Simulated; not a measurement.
# Band structure of GaCuSe₂, by element

GaCuSe₂, tetragonal, space group I4̄2d (No. 122), with a = 5.619 Å and c = 11.026 Å. A PBE calculation with spin–orbit coupling by the program (a plane-wave cutoff of 420 eV and 6 × 6 × 6 k-points). The size of the dots shows how much of each state lies on each element, as shares of the weight projected on atoms.

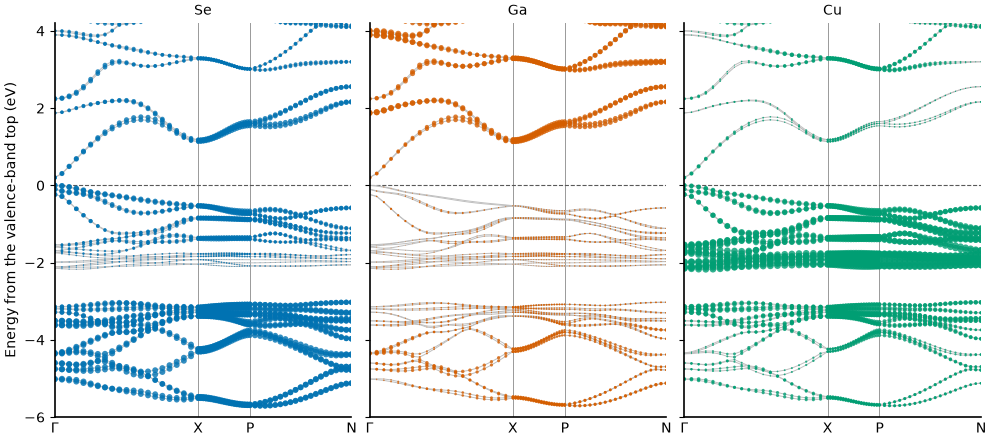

At the valence-band top, at Γ, 60 % of the weight lies on Se and 40 % on Cu. At the conduction-band bottom, at Γ, 40 % of the weight lies on Se, 30 % on Ga and 29 % on Cu. Both band edges lie at Γ on this path. The gap is 0.20 eV and direct on this path, to within 0.01 eV. Gaps from PBE tend to fall short of measured ones, often by a third or more.

Run time: 4.2 min on 4 threads of Arm Neoverse V2, shared host (SCF and bands, PBE, spin-orbit, GaCuSe2, 8 atoms, k-mesh 6×6×6, cutoff 420 eV).
